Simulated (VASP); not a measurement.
# LaNi2As2: structure and properties in VASP, part 3 of 15

What structure and properties does PBEsol + U give LaNi2As2, and how near are they to the measured ones? The start is a computed cell from the Materials Project.

VASP 6.6.1, plane waves and PAW; the level of theory is named at each step.

Still holding for the runs below: A U on the itinerant d states of such a compound is hard to justify; it moves the bands at the Fermi level.

So far. Step 2 (Magnetic order: ferromagnetic): The moments fall under 0.1 μB, and the mesh shows no gap. Step 3 (Magnetic order: antiferromagnetic within the cell): The energy lies +0.0 meV an atom from the first pattern, a difference of sampling, since both runs hold the same state. The moments fall under 0.1 μB, and the mesh shows no gap.

## Step 4: Magnetic order: antiferromagnetic, q = (0, 0, 1/2)

Level of this step: PBEsol, DFT+U (Ni d 4 eV), spin-polarised from an antiferromagnetic start; plane waves and PAW (La, Ni, As) (VASP).

System of this step: LaNi2As2. It takes space group I4/mmm (No. 139, tetragonal). Conventional cell: a = 4.111 Å, b = 4.111 Å, c = 10.036 Å, α = 90.00°, β = 90.00°, γ = 90.00°. Nearest to La lie 10 As at 3.22 to 3.63 Å and 8 Ni at 3.24 Å. Nearest to Ni lie 4 As at 2.34 Å and 4 Ni at 2.91 Å and 4 La at 3.24 Å. As has 4 Ni at 2.34 Å and 5 As at 2.77 to 3.67 Å and 5 La at 3.22 to 3.63 Å nearest. Farther neighbours are not listed.

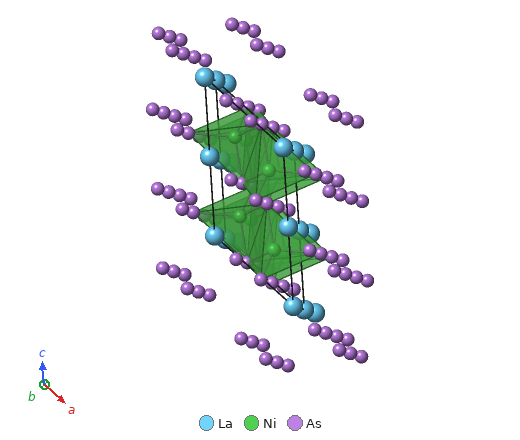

The cell of this step (lanthanum blue, nickel green, arsenic purple). 1×2×1 cells are drawn. Some periodic images of atoms are drawn too.

Next, a pattern with opposite moments, which needs a doubled cell; q is given in the reciprocal vectors of the primitive cell.

Contents of INCAR:

```
SYSTEM = LaNi2As2
PREC = Accurate
ENCUT = 400
EDIFF = 1E-06
NELM = 150
ISMEAR = 1
SIGMA = 0.2
LREAL = .FALSE.
ALGO = Normal
GGA = PS
NBANDS = 56
ISPIN = 2
MAGMOM = 0 0 1 -1 1 -1 0 0 0 0
LDAU = .TRUE.
LDAUTYPE = 2
LDAUL = -1 2 -1
LDAUU = 0 4 0
LDAUJ = 0 0 0
LDAUPRINT = 1
LASPH = .TRUE.
LMAXMIX = 6
AMIX = 0.2
BMIX = 1E-04
AMIX_MAG = 0.8
BMIX_MAG = 1E-04
LORBIT = 11
LWAVE = .FALSE.
LCHARG = .FALSE.
KPAR = 8
ISIF = 2
```

Contents of POSCAR:

```
LaNi2As2
1.0
   -2.0553376152      2.0553376152      5.0182108307
    2.0553376152     -2.0553376152      5.0182108307
    4.1106752304      4.1106752304    -10.0364216614
La Ni As
2 4 4
Direct
    0.0000000000      0.0000000000      0.0000000000
    0.0000000000      0.0000000000      0.5000000000
    0.2500000000      0.7500000000      0.2500000000
    0.2500000000      0.7500000000      0.7500000000
    0.7500000000      0.2500000000      0.2500000000
    0.7500000000      0.2500000000      0.7500000000
    0.6381608600      0.6381608600      0.0000000000
    0.6381608600      0.6381608600      0.5000000000
    0.3618391400      0.3618391400      0.0000000000
    0.3618391400      0.3618391400      0.5000000000
```

Contents of KPOINTS:

```
Automatic mesh
0
Gamma
6 6 6
0 0 0
```

Potentials, in the order of the species: La, Ni and As (PBE family, release 64).

Launch:

```
> mpirun -np 8 vasp_std
```

The program printed:

```text
[banner, memory and clock lines left out]
running    8 mpi-ranks, on    1 nodes
 distrk:  each k-point on    1 cores,    8 groups
 distr:  one band on    1 cores,    1 groups

 POSCAR found type information on POSCAR LaNiAs
 POSCAR found :  3 types and      10 ions
 [... a notice as in an earlier step ...]

 [... a notice as in an earlier step ...]

 LDA part: xc-table for (Slater+PW92), standard interpolation
 POSCAR, INCAR and KPOINTS ok, starting setup
 FFT: planning ... GRIDC
 FFT: planning ... GRID_SOFT
 FFT: planning ... GRID
 WAVECAR not read
 entering main loop
       N       E                     dE             d eps       ncg     rms          rms(c)
DAV:   1     0.682226172850E+03    0.68223E+03   -0.25986E+04 11688   0.169E+03
DAV:   2     0.817646116417E+02   -0.60046E+03   -0.55201E+03 12640   0.345E+02
DAV:   3    -0.401822018247E+02   -0.12195E+03   -0.11073E+03 12648   0.174E+02
DAV:   4    -0.560582610376E+02   -0.15876E+02   -0.15172E+02 21256   0.590E+01
DAV:   5    -0.572288971538E+02   -0.11706E+01   -0.11525E+01 20944   0.187E+01    0.215E+01
DAV:   6    -0.567040897842E+02    0.52481E+00   -0.48689E+01 20216   0.622E+01    0.170E+01
DAV:   7    -0.549176736553E+02    0.17864E+01   -0.93751E+00 16696   0.361E+01    0.914E+00
DAV:   8    -0.553427433690E+02   -0.42507E+00   -0.79501E+00 20560   0.207E+01    0.708E+00
DAV:   9    -0.551313352716E+02    0.21141E+00   -0.20422E+00 21896   0.116E+01    0.320E+00
DAV:  10    -0.550483634206E+02    0.82972E-01   -0.64812E-01 19608   0.733E+00    0.179E+00
DAV:  11    -0.550669167831E+02   -0.18553E-01   -0.13896E-01 18816   0.292E+00    0.163E+00
DAV:  12    -0.550709717929E+02   -0.40550E-02   -0.24971E-02 19984   0.102E+00    0.684E-01
DAV:  13    -0.550724541623E+02   -0.14824E-02   -0.18827E-02 22280   0.183E+00    0.277E-01
DAV:  14    -0.550738104239E+02   -0.13563E-02   -0.10531E-02 20976   0.772E-01    0.146E-01
DAV:  15    -0.550742552726E+02   -0.44485E-03   -0.24199E-03 19936   0.330E-01    0.823E-02
DAV:  16    -0.550743532154E+02   -0.97943E-04   -0.56043E-04 22600   0.215E-01    0.763E-02
DAV:  17    -0.550744015706E+02   -0.48355E-04   -0.19077E-04 21032   0.121E-01    0.594E-02
DAV:  18    -0.550744407290E+02   -0.39158E-04   -0.18242E-04 21160   0.111E-01    0.203E-02
DAV:  19    -0.550744414739E+02   -0.74498E-06   -0.50847E-05 22752   0.786E-02    0.154E-02
DAV:  20    -0.550744452521E+02   -0.37782E-05   -0.26027E-05 20408   0.295E-02    0.114E-02
DAV:  21    -0.550744456107E+02   -0.35861E-06   -0.11155E-05 19168   0.497E-02    0.102E-02
DAV:  22    -0.550744459257E+02   -0.31496E-06   -0.42095E-06 14816   0.247E-02
   1 F= -.55074446E+02 E0= -.55075180E+02  d E =0.220299E-02  mag=    -0.0000
```

Run time: 5.5 min. Hardware: 8 MPI ranks of Intel Xeon Platinum 8259CL at 2.50GHz (Skylake/Cascade Lake), shared host; peak memory 6.6 GiB; 44 min of CPU time.

OUTCAR, selected parts (step 4):

```text
  LATTYP: Found a base centered orthorhombic cell.
 ALAT       =     5.8133726613
 B/A-ratio  =     1.7264370007
 C/A-ratio  =     1.0000000000

 Subroutine GETGRP returns: Found  8 space group operations
 (whereof  8 operations were pure point group operations)

The static configuration has the point symmetry D_2h.

 Found     52 irreducible k-points:

   k-points           NKPTS =     52   k-points in BZ     NKDIM =     52   number of bands    NBANDS=     56

   dimension x,y,z NGX =    40 NGY =   40 NGZ =   80
   dimension x,y,z NGXF=    80 NGYF=   80 NGZF=  160

   ENCUT  =  400.0 eV  29.40 Ry    5.42 a.u.   9.46  9.46 18.91*2*pi/ulx,y,z

   NELECT =      82.0000    total number of electrons

atom =   3  type =  2  l = 2

 onsite density matrix

spin component  1

  0.9215  0.0000 -0.0002  0.0000  0.0000
  0.0000  0.8629 -0.0000 -0.0003  0.0000
 -0.0002 -0.0000  0.8767  0.0000  0.0000
  0.0000 -0.0003  0.0000  0.8629 -0.0000
  0.0000  0.0000  0.0000 -0.0000  0.8428

spin component  2

 occupancies and eigenvectors

  o =  0.8428  v = -0.0000 -0.0000 -0.0000 -0.0000  1.0000  0.0000  0.0000  0.0000  0.0000  0.0000      0.0000  0.0000  0.0000  0.0000  0.0000  0.0000  0.0000  0.0000  0.0000  0.0000
  o =  0.8428  v =  0.0000  0.0000  0.0000  0.0000  0.0000  0.0000  0.0000 -0.0000 -0.0000 -1.0000      0.0000  0.0000  0.0000  0.0000  0.0000  0.0000  0.0000  0.0000  0.0000  0.0000
  o =  0.8626  v =  0.0000  0.7071  0.0000  0.7071  0.0000  0.0000  0.0000  0.0000  0.0000  0.0000      0.0000  0.0000  0.0000  0.0000  0.0000  0.0000  0.0000  0.0000  0.0000  0.0000
  o =  0.8626  v =  0.0000  0.0000  0.0000  0.0000  0.0000  0.0000 -0.7071 -0.0000 -0.7071  0.0000      0.0000  0.0000  0.0000  0.0000  0.0000  0.0000  0.0000  0.0000  0.0000  0.0000
  o =  0.8632  v = -0.0000 -0.7071 -0.0000  0.7071  0.0000  0.0000  0.0000  0.0000  0.0000  0.0000      0.0000  0.0000  0.0000  0.0000  0.0000  0.0000  0.0000  0.0000  0.0000  0.0000
  o =  0.8632  v =  0.0000  0.0000  0.0000  0.0000  0.0000  0.0000 -0.7071 -0.0000  0.7071 -0.0000      0.0000  0.0000  0.0000  0.0000  0.0000  0.0000  0.0000  0.0000  0.0000  0.0000
  o =  0.8767  v = -0.0052  0.0000 -1.0000 -0.0000 -0.0000  0.0000  0.0000  0.0000  0.0000  0.0000      0.0000  0.0000  0.0000  0.0000  0.0000  0.0000  0.0000  0.0000  0.0000  0.0000
  o =  0.8767  v =  0.0000  0.0000  0.0000  0.0000  0.0000 -0.0052  0.0000 -1.0000  0.0000  0.0000      0.0000  0.0000  0.0000  0.0000  0.0000  0.0000  0.0000  0.0000  0.0000  0.0000
  o =  0.9215  v = -1.0000 -0.0000  0.0052 -0.0000 -0.0000  0.0000  0.0000  0.0000  0.0000  0.0000      0.0000  0.0000  0.0000  0.0000  0.0000  0.0000  0.0000  0.0000  0.0000  0.0000
  o =  0.9215  v =  0.0000  0.0000  0.0000  0.0000  0.0000 -1.0000 -0.0000  0.0052 -0.0000 -0.0000      0.0000  0.0000  0.0000  0.0000  0.0000  0.0000  0.0000  0.0000  0.0000  0.0000

atom =   4  type =  2  l = 2

 onsite density matrix

spin component  1

  0.9215  0.0000 -0.0002  0.0000  0.0000
  0.0000  0.8629 -0.0000 -0.0003  0.0000
 -0.0002 -0.0000  0.8767 -0.0000 -0.0000
  0.0000 -0.0003 -0.0000  0.8629 -0.0000
  0.0000  0.0000 -0.0000 -0.0000  0.8428

spin component  2

 occupancies and eigenvectors

  o =  0.8428  v =  0.0000  0.0000  0.0000  0.0000  0.0000 -0.0000  0.0000 -0.0000  0.0000 -1.0000      0.0000  0.0000  0.0000  0.0000  0.0000  0.0000  0.0000  0.0000  0.0000  0.0000
  o =  0.8428  v = -0.0000  0.0000 -0.0000  0.0000 -1.0000  0.0000  0.0000  0.0000  0.0000  0.0000      0.0000  0.0000  0.0000  0.0000  0.0000  0.0000  0.0000  0.0000  0.0000  0.0000
  o =  0.8626  v =  0.0000  0.0000  0.0000  0.0000  0.0000 -0.0000  0.7071 -0.0000  0.7071  0.0000      0.0000  0.0000  0.0000  0.0000  0.0000  0.0000  0.0000  0.0000  0.0000  0.0000
  o =  0.8626  v = -0.0000 -0.7071 -0.0000 -0.7071 -0.0000  0.0000  0.0000  0.0000  0.0000  0.0000      0.0000  0.0000  0.0000  0.0000  0.0000  0.0000  0.0000  0.0000  0.0000  0.0000
  o =  0.8632  v =  0.0000  0.0000  0.0000  0.0000  0.0000  0.0000 -0.7071  0.0000  0.7071 -0.0000      0.0000  0.0000  0.0000  0.0000  0.0000  0.0000  0.0000  0.0000  0.0000  0.0000
  o =  0.8632  v = -0.0000 -0.7071 -0.0000  0.7071  0.0000  0.0000  0.0000  0.0000  0.0000  0.0000      0.0000  0.0000  0.0000  0.0000  0.0000  0.0000  0.0000  0.0000  0.0000  0.0000
  o =  0.8767  v =  0.0000  0.0000  0.0000  0.0000  0.0000 -0.0052 -0.0000 -1.0000 -0.0000  0.0000      0.0000  0.0000  0.0000  0.0000  0.0000  0.0000  0.0000  0.0000  0.0000  0.0000
  o =  0.8767  v = -0.0052  0.0000 -1.0000 -0.0000  0.0000  0.0000  0.0000  0.0000  0.0000  0.0000      0.0000  0.0000  0.0000  0.0000  0.0000  0.0000  0.0000  0.0000  0.0000  0.0000
  o =  0.9215  v =  0.0000  0.0000  0.0000  0.0000  0.0000 -1.0000 -0.0000  0.0052 -0.0000 -0.0000      0.0000  0.0000  0.0000  0.0000  0.0000  0.0000  0.0000  0.0000  0.0000  0.0000
  o =  0.9215  v = -1.0000 -0.0000  0.0052 -0.0000 -0.0000  0.0000  0.0000  0.0000  0.0000  0.0000      0.0000  0.0000  0.0000  0.0000  0.0000  0.0000  0.0000  0.0000  0.0000  0.0000

atom =   5  type =  2  l = 2

 onsite density matrix

spin component  1

  0.9215  0.0000 -0.0002  0.0000 -0.0000
  0.0000  0.8629 -0.0000 -0.0003  0.0000
 -0.0002 -0.0000  0.8767  0.0000 -0.0000
  0.0000 -0.0003  0.0000  0.8629 -0.0000
 -0.0000  0.0000 -0.0000 -0.0000  0.8428

spin component  2

 occupancies and eigenvectors

[...]
o =  0.8632  v =  0.0000  0.0000  0.0000  0.0000  0.0000  0.0000 -0.7071  0.0000  0.7071  0.0000      0.0000  0.0000  0.0000  0.0000  0.0000  0.0000  0.0000  0.0000  0.0000  0.0000
  o =  0.8632  v =  0.0000 -0.7071  0.0000  0.7071  0.0000  0.0000  0.0000  0.0000  0.0000  0.0000      0.0000  0.0000  0.0000  0.0000  0.0000  0.0000  0.0000  0.0000  0.0000  0.0000
  o =  0.8767  v =  0.0000  0.0000  0.0000  0.0000  0.0000 -0.0052  0.0000 -1.0000  0.0000 -0.0000      0.0000  0.0000  0.0000  0.0000  0.0000  0.0000  0.0000  0.0000  0.0000  0.0000
  o =  0.8767  v = -0.0052  0.0000 -1.0000  0.0000 -0.0000  0.0000  0.0000  0.0000  0.0000  0.0000      0.0000  0.0000  0.0000  0.0000  0.0000  0.0000  0.0000  0.0000  0.0000  0.0000
  o =  0.9215  v =  0.0000  0.0000  0.0000  0.0000  0.0000 -1.0000 -0.0000  0.0052 -0.0000  0.0000      0.0000  0.0000  0.0000  0.0000  0.0000  0.0000  0.0000  0.0000  0.0000  0.0000
  o =  0.9215  v = -1.0000 -0.0000  0.0052 -0.0000  0.0000  0.0000  0.0000  0.0000  0.0000  0.0000      0.0000  0.0000  0.0000  0.0000  0.0000  0.0000  0.0000  0.0000  0.0000  0.0000

 E-fermi :   8.7747

 spin component 1
 k-point     1 :       0.0000    0.0000    0.0000
  band No.  band energies     occupation
    ...
     37       7.3476      1.00000
     38       7.5693      1.00000
     39       7.6269      1.00000
     40       7.6278      1.00000
     41       7.9991      1.00000
     42       8.9494     -0.00655
     43       9.3518     -0.00017
     44       9.3521     -0.00017
     45      10.4975     -0.00000
     46      10.9072     -0.00000
    ...

 k-point     2 :       0.1667    0.0000   -0.0000
  band No.  band energies     occupation
    ...
     37       7.5718      1.00000
     38       7.6534      1.00000
     39       7.7256      1.00000
     40       7.7757      1.00000
     41       7.9318      1.00000
     42       8.9973     -0.03324
     43       9.2406     -0.00239
     44       9.5021     -0.00000
     45      10.7860     -0.00000
     46      10.8242     -0.00000
    ...

 k-point     3 :       0.3333   -0.0000    0.0000
  band No.  band energies     occupation
    ...
     37       7.9379      1.00000
     38       8.0208      1.00000
     39       8.0871      1.00001
     40       8.2502      1.00066
     41       8.3924      1.01054
     42       8.9060      0.05623
     43       9.4000     -0.00005
     44      10.2947     -0.00000
     45      10.3552     -0.00000
     46      10.8946     -0.00000
    ...

 k-point     4 :       0.5000   -0.0000    0.0000
  band No.  band energies     occupation
    ...
     34       6.6408      1.00000
     35       6.9834      1.00000
     36       6.9834      1.00000
     37       7.9967      1.00000
     38       7.9967      1.00000
     39       8.9744     -0.02498
     40       8.9744     -0.02498
     41       9.1272     -0.01591
     42       9.1272     -0.01591
     43       9.3604     -0.00014
    ...

  Total       -4.1642054     -4.1642054     -5.0943607     -0.0454680      0.0000000      0.0000000
  in kB      -39.3402845    -39.3402845    -48.1276924     -0.4295473      0.0000000      0.0000000
  external PRESSURE =     -42.2694205 kB  Pullay stress =       0.0000000 kB

  energy-cutoff  :      400.00
  volume of cell :      169.59
      direct lattice vectors                 reciprocal lattice vectors
    -2.055337615  2.055337615  5.018210831     0.000000000  0.243269036  0.099637105
     2.055337615 -2.055337615  5.018210831     0.243269036  0.000000000  0.099637105
     4.110675230  4.110675230-10.036421661     0.121634518  0.121634518  0.000000000

 POSITION                                       TOTAL-FORCE (eV/Angst)
 -----------------------------------------------------------------------------------
      0.00000      0.00000      0.00000         0.000000      0.000000     -0.000000
      2.05534      2.05534     -5.01821         0.000000      0.000000     -0.000000
      2.05534      0.00000      2.50911         0.000000      0.000000     -0.000000
      4.11068      2.05534     -2.50911         0.000000      0.000000     -0.000000
      0.00000      2.05534      2.50911         0.000000      0.000000     -0.000000
      2.05534      4.11068     -2.50911         0.000000      0.000000     -0.000000
      0.00000      0.00000      6.40485         0.000000      0.000000     -0.014833
      2.05534      2.05534      1.38664         0.000000      0.000000     -0.014833
      0.00000      0.00000      3.63157        -0.000000     -0.000000      0.014833
      2.05534      2.05534     -1.38664        -0.000000     -0.000000      0.014833
 -----------------------------------------------------------------------------------
    total drift:                                0.000000     -0.000000      0.000000

  FREE ENERGIE OF THE ION-ELECTRON SYSTEM (eV)
  ---------------------------------------------------
  free  energy   TOTEN  =       -55.0744459257 eV

  energy  without entropy=      -55.0766489119  energy(sigma->0) =      -55.07518025

 total charge
# of ion       s       p       d       f       tot
--------------------------------------------------
    1        2.023   5.633   0.749   0.143   8.549
    2        2.023   5.633   0.749   0.143   8.549
    3        0.430   0.480   8.699   0.000   9.609
    4        0.430   0.480   8.699   0.000   9.609
    5        0.430   0.480   8.699   0.000   9.609
    6        0.430   0.480   8.699   0.000   9.609
    7        1.207   1.518   0.082   0.000   2.808
    8        1.207   1.518   0.082   0.000   2.808
    9        1.207   1.518   0.082   0.000   2.808
   10        1.207   1.518   0.082   0.000   2.808
--------------------------------------------------
tot         10.597  19.259  36.621   0.287  66.763

 magnetization (x)
# of ion       s       p       d       f       tot
--------------------------------------------------
    1        0.000   0.000   0.000   0.000   0.000
    2        0.000   0.000   0.000   0.000   0.000
    3       -0.000  -0.000  -0.000   0.000  -0.000
    4        0.000   0.000   0.000   0.000   0.000
    5       -0.000  -0.000  -0.000   0.000  -0.000
    6        0.000   0.000   0.000   0.000   0.000
    7        0.000   0.000   0.000   0.000   0.000
    8        0.000   0.000   0.000   0.000   0.000
    9        0.000   0.000   0.000   0.000   0.000
   10        0.000   0.000   0.000   0.000   0.000
--------------------------------------------------
tot          0.000   0.000   0.000   0.000   0.000

[... 6 further parts left out ...]
```

Numbers from this step:

| Item | Value |
| --- | --- |
| SCF cycles | 22 |
| electrons | 82 |
| bands | 56 |
| irreducible k-points | 52 |
| symmetry operations | 8 |
| free energy (TOTEN) | -55.0744 eV |
| energy at zero smearing | -55.0752 eV |
| Fermi energy | 8.775 eV |
| pressure | -4.227 GPa |

The spin moment in the PAW sphere vanishes on all atoms.

The energy lies -0.4 meV an atom from the first pattern, a difference of sampling, since both runs hold the same state. The moments fall under 0.1 μB, and the mesh shows no gap.

(Part 3 of 15 ends here.)

[Lines on the potential files, build, host, timing and source positions are cut from VASP's logs without a mark.]

[Logs are printed without paths, hosts, clocks, repeated set-up lines and the standing remarks that a program may print on its own settings, such as how far it seeks lower states.]

[Hosts, paths, dates, database ids (printed as entryN), source tags and the programs' standing remarks are cut or masked in the printed files.]

[A measured line is paired with the nearest computed mode of its activity, which favours agreement.]

[In band tables of VASP the shares of atoms and orbitals are scaled to a sum of 1 inside the atoms' spheres.]
